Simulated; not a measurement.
# The self-interstitial O_i (8-fold void) in CaO (Fm-3m) at charge 0, part 2 of 3

Wanted: the geometry of O_i (8-fold void) at charge 0 in CaO (Fm-3m), and the states that it brings. We take a cell of 54 host atoms with 1 O put in.

Plane-wave PAW DFT, r2SCAN; relaxation and single points of a defect supercell.

So far. Step 2 (Relaxing the atoms, r2SCAN): After 60 cycles the residual stands at 2.3, against 0.072 at cycle 31 and a least value of 0.0047. The cap of 60 cycles in the input ended the loop.

### Step 3. Geometry

Level of this step: plane-wave PAW DFT, r2SCAN; relaxation of all atoms of a defect supercell; PAW set soft_1.

Random displacements of about 0.05 Å break the site symmetry at the start, so that the relaxation can reach a distorted minimum if there is one. Forces are taken at one point at (¼, ¼, ¼).

The mend: a small smearing, so that levels that cross can share an electron.

The input, q0.relax_smeared/input.yaml:

```yaml
crystal:
  lattice:
    - [0.0, 7.19307716, 7.19307716]
    - [7.19307716, 0.0, 7.19307716]
    - [7.19307716, 7.19307716, 0.0]
  atoms:
    - { symbol: Ca, position: [0.0, 0.0, 0.0] }
    - { symbol: O, position: [0.16666667, 0.16666667, 0.16666667] }
    - { symbol: Ca, position: [0.0, 0.0, 0.33333333] }
    - { symbol: O, position: [0.16666667, 0.16666667, 0.5] }
    - { symbol: Ca, position: [0.0, 0.0, 0.66666667] }
    - { symbol: O, position: [0.16666667, 0.16666667, 0.83333333] }
    - { symbol: Ca, position: [0.0, 0.33333333, 0.0] }
    - { symbol: O, position: [0.16666667, 0.5, 0.16666667] }
    - { symbol: Ca, position: [0.0, 0.33333333, 0.33333333] }
    - { symbol: O, position: [0.16666667, 0.5, 0.5] }
    - { symbol: Ca, position: [0.0, 0.33333333, 0.66666667] }
    - { symbol: O, position: [0.16666667, 0.5, 0.83333333] }
    - { symbol: Ca, position: [0.0, 0.66666667, 0.0] }
    - { symbol: O, position: [0.16666667, 0.83333333, 0.16666667] }
    - { symbol: Ca, position: [0.0, 0.66666667, 0.33333333] }
    - { symbol: O, position: [0.16666667, 0.83333333, 0.5] }
    - { symbol: Ca, position: [0.0, 0.66666667, 0.66666667] }
    - { symbol: O, position: [0.16666667, 0.83333333, 0.83333333] }
    - { symbol: Ca, position: [0.33333333, 0.0, 0.0] }
    - { symbol: O, position: [0.5, 0.16666667, 0.16666667] }
    - { symbol: Ca, position: [0.33333333, 0.0, 0.33333333] }
    - { symbol: O, position: [0.5, 0.16666667, 0.5] }
    - { symbol: Ca, position: [0.33333333, 0.0, 0.66666667] }
    - { symbol: O, position: [0.5, 0.16666667, 0.83333333] }
    - { symbol: Ca, position: [0.33333333, 0.33333333, 0.0] }
    - { symbol: O, position: [0.5, 0.5, 0.16666667] }
    - { symbol: Ca, position: [0.33333333, 0.33333333, 0.33333333] }
    - { symbol: O, position: [0.5, 0.5, 0.5] }
    - { symbol: Ca, position: [0.33333333, 0.33333333, 0.66666667] }
    - { symbol: O, position: [0.5, 0.5, 0.83333333] }
    - { symbol: Ca, position: [0.33333333, 0.66666667, 0.0] }
    - { symbol: O, position: [0.5, 0.83333333, 0.16666667] }
    - { symbol: Ca, position: [0.33333333, 0.66666667, 0.33333333] }
    - { symbol: O, position: [0.5, 0.83333333, 0.5] }
    - { symbol: Ca, position: [0.33333333, 0.66666667, 0.66666667] }
    - { symbol: O, position: [0.5, 0.83333333, 0.83333333] }
    - { symbol: Ca, position: [0.66666667, 0.0, 0.0] }
    - { symbol: O, position: [0.83333333, 0.16666667, 0.16666667] }
    - { symbol: Ca, position: [0.66666667, 0.0, 0.33333333] }
    - { symbol: O, position: [0.83333333, 0.16666667, 0.5] }
    - { symbol: Ca, position: [0.66666667, 0.0, 0.66666667] }
    - { symbol: O, position: [0.83333333, 0.16666667, 0.83333333] }
    - { symbol: Ca, position: [0.66666667, 0.33333333, 0.0] }
    - { symbol: O, position: [0.83333333, 0.5, 0.16666667] }
    - { symbol: Ca, position: [0.66666667, 0.33333333, 0.33333333] }
    - { symbol: O, position: [0.83333333, 0.5, 0.5] }
    - { symbol: Ca, position: [0.66666667, 0.33333333, 0.66666667] }
    - { symbol: O, position: [0.83333333, 0.5, 0.83333333] }
    - { symbol: Ca, position: [0.66666667, 0.66666667, 0.0] }
    - { symbol: O, position: [0.83333333, 0.83333333, 0.16666667] }
    - { symbol: Ca, position: [0.66666667, 0.66666667, 0.33333333] }
    - { symbol: O, position: [0.83333333, 0.83333333, 0.5] }
    - { symbol: Ca, position: [0.66666667, 0.66666667, 0.66666667] }
    - { symbol: O, position: [0.83333333, 0.83333333, 0.83333333] }
    - { symbol: O, position: [0.083333, 0.75, 0.75] }
  host:
    repeats: [3, 3, 3]
    atoms:
      - { symbol: Ca, position: [0.0, 0.0, 0.0] }
      - { symbol: O, position: [0.5, 0.5, 0.5] }
basis:
  ecutwfc: 500
  xc_grid: 2
hamiltonian:
  xc: r2scan
  pseudopotentials: { kind: paw, paw: { folder: soft_1 } }
kpoints:
  mp_grid: { grid: [1, 1, 1], shift: [0.25, 0.25, 0.25] }
scf:
  occupations: { method: fermi_dirac, width: 0.01 }
  max_iter: 60
output:
  forces: true
  charged_corrections:
    epsilon: 3.85
    static_epsilon: 16.67
    defect_position: [0.083333, 0.75, 0.75]
relax:
  f_tol: 0.02
  max_steps: 80
  random_displacement: { amplitude: 0.05, seed: 7812 }
checkpoint:
  write: "../q0.relax_smeared.run"
  compress: false
  write_wavefunctions: true
  write_every: 100000
```

Launch:

```bash
> dft run input.yaml --threads 4 --pin off --max-ram 15073MiB --backend cpu --events-out ev --progress --plain --runs-dir out
```

Numbers of over 12 decimals in the logs are rounded to 6 here.

What it wrote:

```text
[...]
Crystal: 55 atoms, lattice volume = 744.345 Å³
Basis set: ecut = 500 eV, 18883 PW (Γ), exchange–correlation on 150×150×150 points (8 copies of the dense FFT grid, shifted against one another)
Bands: 274, of which v1, the nominal top of the filled ones, is band 219 counted from 1 (218 counted from 0)
Symmetry: 1 space group operations
k-points: 1
[...]
SCF iter   1: F=—  HF=-65206.898605 eV  |F-HF|=—  |Δ(HF+E_count)|=         —  Δρ=9.52e-2  dr2=7.18e1  dr2_τ=1.58e0  ethr=3.10e-3  ⟨swp⟩=6.0  Hψ=1113  notcnv=0  defer=44
[...]
SCF iter  22: F=-65200.001921 eV  HF=-65200.001925 eV  |F-HF|=3.74e-6  |Δ(HF+E_count)|=   2.20e-8  Δρ=3.02e-5  dr2=5.05e-6  dr2_τ=1.71e-7  ethr=2.28e-9  ⟨swp⟩=2.0  Hψ=587  notcnv=0
SCF 1 converged in 22 iterations: F = -65200.001921 eV  dr2 = 5.05e-6
[...]
relax step   1: F+E_penalty+E_count = -65200.00192117 eV  Δ(F+E_penalty+E_count) = +0.000e0 eV  max|allowed force component| = 2.085e0 eV/Å  Δτ_max = 0.0000 Å  (22 SCF iters, dr2 threshold 1.00e-5 eV, accepted)
[... the SCF cycles and remarks between the steps are left out from here to the last step ...]
relax step   2: F+E_penalty+E_count = -65201.65109633 eV  Δ(F+E_penalty+E_count) = -1.649e0 eV  max|allowed force component| = 6.456e-1 eV/Å  Δτ_max = 0.1997 Å  (19 SCF iters, dr2 threshold 1.00e-4 eV, accepted)
relax step   3: F+E_penalty+E_count = -65202.59136028 eV  Δ(F+E_penalty+E_count) = -9.403e-1 eV  max|allowed force component| = 2.102e0 eV/Å  Δτ_max = 0.2000 Å  (10 SCF iters, dr2 threshold 2.60e-5 eV, accepted)
relax step   4: F+E_penalty+E_count = -65203.30658911 eV  Δ(F+E_penalty+E_count) = -7.152e-1 eV  max|allowed force component| = 2.040e0 eV/Å  Δτ_max = 0.1987 Å  (7 SCF iters, dr2 threshold 1.00e-4 eV, accepted)
relax step   5: F+E_penalty+E_count = -65203.92387431 eV  Δ(F+E_penalty+E_count) = -6.173e-1 eV  max|allowed force component| = 7.809e-1 eV/Å  Δτ_max = 0.1945 Å  (6 SCF iters, dr2 threshold 1.00e-4 eV, accepted)
relax step   6: F+E_penalty+E_count = -65204.16660151 eV  Δ(F+E_penalty+E_count) = -2.427e-1 eV  max|allowed force component| = 5.128e-1 eV/Å  Δτ_max = 0.0504 Å  (5 SCF iters, dr2 threshold 8.93e-5 eV, accepted)
relax step   7: F+E_penalty+E_count = -65204.50030011 eV  Δ(F+E_penalty+E_count) = -3.337e-1 eV  max|allowed force component| = 5.422e-1 eV/Å  Δτ_max = 0.2000 Å  (7 SCF iters, dr2 threshold 3.85e-5 eV, accepted)
relax step   8: F+E_penalty+E_count = -65204.69501734 eV  Δ(F+E_penalty+E_count) = -1.947e-1 eV  max|allowed force component| = 3.300e-1 eV/Å  Δτ_max = 0.2000 Å  (6 SCF iters, dr2 threshold 1.00e-4 eV, accepted)
relax step   9: F+E_penalty+E_count = -65204.77704233 eV  Δ(F+E_penalty+E_count) = -8.202e-2 eV  max|allowed force component| = 3.276e-1 eV/Å  Δτ_max = 0.2000 Å  (6 SCF iters, dr2 threshold 4.04e-5 eV, accepted)
relax step  10: F+E_penalty+E_count = -65204.80576040 eV  Δ(F+E_penalty+E_count) = -2.872e-2 eV  max|allowed force component| = 2.206e-1 eV/Å  Δτ_max = 0.1861 Å  (6 SCF iters, dr2 threshold 3.98e-5 eV, accepted)
relax step  11: F+E_penalty+E_count = -65204.86311413 eV  Δ(F+E_penalty+E_count) = -5.735e-2 eV  max|allowed force component| = 3.424e-1 eV/Å  Δτ_max = 0.2000 Å  (7 SCF iters, dr2 threshold 2.21e-5 eV, accepted)
relax step  12: F+E_penalty+E_count = -65204.94151808 eV  Δ(F+E_penalty+E_count) = -7.840e-2 eV  max|allowed force component| = 1.618e-1 eV/Å  Δτ_max = 0.2000 Å  (6 SCF iters, dr2 threshold 5.31e-5 eV, accepted)
relax step  13: F+E_penalty+E_count = -65204.95163507 eV  Δ(F+E_penalty+E_count) = -1.012e-2 eV  max|allowed force component| = 2.266e-2 eV/Å  Δτ_max = 0.0557 Å  (6 SCF iters, dr2 threshold 5.85e-6 eV, accepted)
SCF iter   1: F=—  HF=-65204.949161 eV  |F-HF|=—  |Δ(HF+E_count)|=         —  Δρ=5.59e-4  dr2=7.56e-4  dr2_τ=6.43e-3  ethr=1.72e-6  ⟨swp⟩=6.0  Hψ=828  notcnv=0  defer=48
[...]
SCF iter   6: F=-65204.951799 eV  HF=-65204.951799 eV  |F-HF|=9.16e-9  |Δ(HF+E_count)|=   4.88e-8  Δρ=2.70e-6  dr2=3.30e-8  dr2_τ=4.62e-9  ethr=2.28e-11  ⟨swp⟩=4.0  Hψ=799  notcnv=0
SCF 14 converged in 6 iterations: F = -65204.951799 eV  dr2 = 3.30e-8
relax step  14: F+E_penalty+E_count = -65204.95179870 eV  Δ(F+E_penalty+E_count) = -1.636e-4 eV  max|allowed force component| = 1.361e-3 eV/Å  Δτ_max = 0.0064 Å  (6 SCF iters, accepted)
NSCF: frozen V_eff on 1 k-points
the band table was solved once a step of the walk had ended and its energy, with any forces and stress, was formed, with the checks that follow a solve (1152 applications of the Hamiltonian). They found nothing against the state; [...]
iter 1 solved again at ethr=7.53e-12 eV; its pass at ethr=3.10e-3 eV (dr2=3.30e-8 eV) is discarded
[...]
SCF iter   2: F=-65204.951799 eV  HF=-65204.951799 eV  |F-HF|=2.61e-9  |Δ(HF+E_count)|=   1.98e-9  Δρ=1.21e-6  dr2=5.72e-9  dr2_τ=1.17e-9  ethr=7.53e-12  ⟨swp⟩=3.0  Hψ=689  notcnv=0
SCF 15 converged in 2 iterations: F = -65204.951799 eV  dr2 = 5.72e-9
[...]
SCF converged after 2 iterations
Free energy (F): -65204.951799 eV
[...]
Internal energy: -65204.951799 eV  (E = F + TS)
E sigma→0 (E₀):  -65204.951799 eV
Fermi energy:    9.908981 eV
[...]
--- Forces (eV/Å), atoms counted from 1 ---
  atom   1  Ca    -0.00091693     0.00045246     0.00045912
  atom   2  O     -0.00002174    -0.00054734     0.00030277
  [... 2 atoms left out ...]
  atom   5  Ca     0.00028344     0.00026368     0.00013532
  [... 6 atoms left out ...]
  atom  12  O     -0.00031339     0.00003836    -0.00038723
  atom  13  Ca    -0.00044655    -0.00077743    -0.00078885
  [... 2 atoms left out ...]
  atom  16  O     -0.00041061    -0.00064420     0.00012995
  atom  17  Ca    -0.00017587    -0.00057622    -0.00001666
  atom  18  O     -0.00007992     0.00042859     0.00029862
  [... 16 atoms left out ...]
  atom  35  Ca     0.00116085    -0.00082747     0.00020926
  [... 12 atoms left out ...]
  atom  48  O     -0.00013593    -0.00051232    -0.00023219
  [... 5 atoms left out ...]
  atom  54  O      0.00030320    -0.00075443    -0.00003610
  atom  55  O      0.00008997     0.00075251     0.00014569
  max |Σ_I F_I| component: 1.94e-2 eV/Å
--- Band table (eV) ---
[...]
--- Relaxed structure (14 steps of the walk, 14 accepted, 0 SCFs on fresh bases) ---
  F+E_penalty+E_count = -65204.95179870 eV   max|allowed force component| = 1.361e-3 eV/Å
  atoms:
    - { symbol: Ca, position: [-0.017565, 0.015019, 0.011597] }
    - { symbol: O, position: [0.165178, 0.165496, 0.165139] }
    [... 2 atoms left out ...]
    - { symbol: Ca, position: [-0.017652, 0.014803, 0.652230] }
    [... 6 atoms left out ...]
    - { symbol: O, position: [0.168876, 0.495645, 0.830653] }
    - { symbol: Ca, position: [0.005239, 0.671388, -0.007711] }
    [... 2 atoms left out ...]
    - { symbol: O, position: [0.165551, 0.831709, 0.492544] }
    - { symbol: Ca, position: [0.000657, 0.666815, 0.664153] }
    - { symbol: O, position: [0.164799, 0.830986, 0.903312] }
    [... 16 atoms left out ...]
    - { symbol: Ca, position: [0.348662, 0.648487, 0.652223] }
    [... 12 atoms left out ...]
    - { symbol: O, position: [0.832291, 0.498460, 0.832380] }
    [... 5 atoms left out ...]
    - { symbol: O, position: [0.829498, 0.835016, 0.830670] }
    - { symbol: O, position: [0.166382, 0.832517, 0.760551] }
```

Wall time 4.1 min (4 threads of Arm Neoverse V1, shared host); peak memory 1.9 GiB.

The steps of the relaxation:

```csv
step,energy less that of the first step (eV),largest force component (eV/Å)
1,0.0000,2.0845
2,-1.6492,0.6456
3,-2.5894,2.1025
4,-3.3047,2.0402
5,-3.9220,0.7809
6,-4.1647,0.5128
7,-4.4984,0.5422
8,-4.6931,0.3300
9,-4.7751,0.3276
10,-4.8038,0.2206
11,-4.8612,0.3424
12,-4.9396,0.1618
13,-4.9497,0.0227
14,-4.9499,0.0014
```

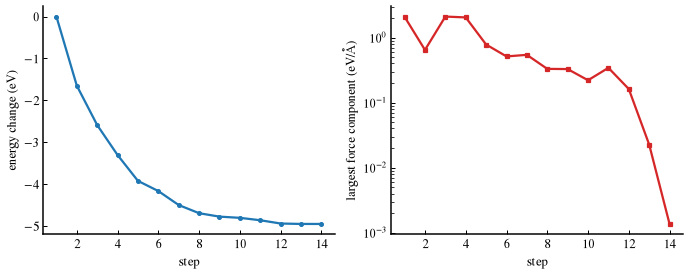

Energy and largest force along the relaxation.

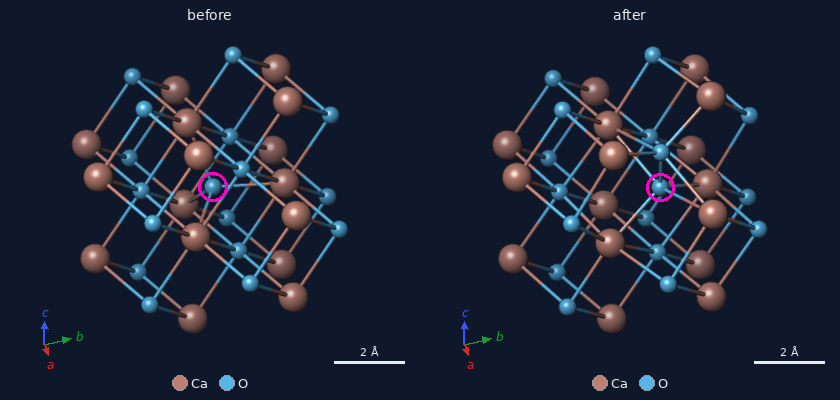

Before and after: the atoms that start within 5 Å of the centre. O55, which moves most, is ringed if it is among them.

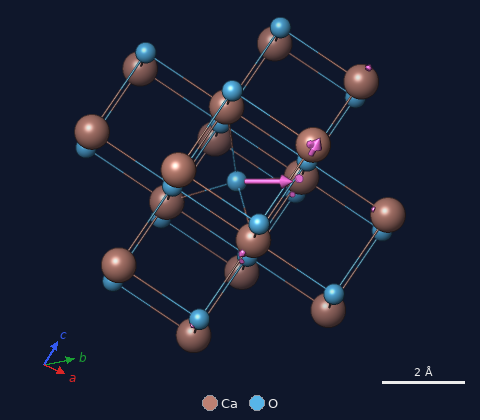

Displacements in the relaxation from the typed sites near the centre, scaled, the mean shift taken out; the longest in the cell stands for 1.52 Å.

The atoms that moved most (Å, from the sites as typed, ahead of the random displacement, the mean shift of all atoms taken out):

```csv
atom,dx,dy,dz,length
O55,0.669,0.670,1.188,1.519
O18,0.486,0.486,-0.033,0.689
Ca35,-0.235,0.003,-0.023,0.236
Ca5,0.003,-0.235,-0.023,0.236
Ca1,0.191,-0.047,-0.021,0.198
Ca31,-0.046,0.191,-0.021,0.198
Ca23,-0.022,-0.022,-0.112,0.116
O16,-0.065,-0.065,-0.022,0.095
```

The largest force component ends at 0.0014 eV/Å, within the tolerance of 0.02 eV/Å. The energy fell by 4.95 eV, counted from the randomly displaced start.

Neighbours of O55 at the end:

```csv
atom,distance (Å)
O18,1.437
Ca5,2.169
Ca35,2.169
Ca23,2.405
Ca13,2.427
O16,2.735
O34,3.106
O4,3.106
O12,3.121
O54,3.121
Ca31,3.156
Ca1,3.156
```

Among the atoms that came to bonding distance: O18–O55 1.44 Å (from 2.08).

(Part 2 of 3 ends here.)

[Logs are printed without paths, hosts, clocks, repeated set-up lines and the standing remarks that a program may print on its own settings, such as how far it seeks lower states.]

[Hosts, paths, dates, database ids (printed as entryN), source tags and the programs' standing remarks are cut or masked in the printed files.]

[A defect's name tells the site on which it was built; relaxed atoms can leave that site.]

[For some hosts the program warned that the k-mesh of the response run may be too coarse for force constants and the static dielectric constant; such warnings are not shown here.]
